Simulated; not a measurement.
# Atomic motion in the optical modes of InSe

InSe (space group R3m, No. 160), a = 3.974 Å and c = 24.384 Å. The arrows show how the atoms move in three of the vibrations at the zone centre; half a period later all arrows turn round. Modes computed with LDA by linear response (a plane-wave cutoff of 420 eV and 9 × 9 × 9 k-points), at the computed lattice constants.

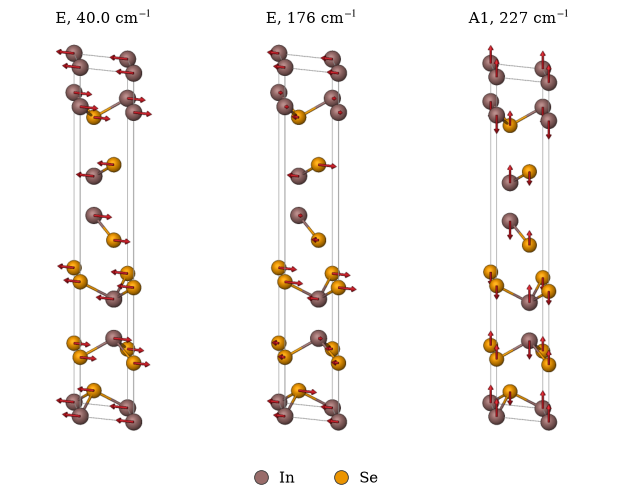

The E mode at 40.0 cm⁻¹ is twofold, so the motion can also point elsewhere; in it In has 63 % of the kinetic energy. The E mode at 176 cm⁻¹ is twofold, so the motion can also point elsewhere; in it Se has 62 % of the kinetic energy. The A1 mode at 227 cm⁻¹: In has 70 % of the kinetic energy.

The run (DFPT phonons, LDA, InSe, 4 atoms, k-mesh 9×9×9, cutoff 420 eV) took 2 min on 8 threads of Intel Xeon 6975P-C (Granite Rapids), shared host.
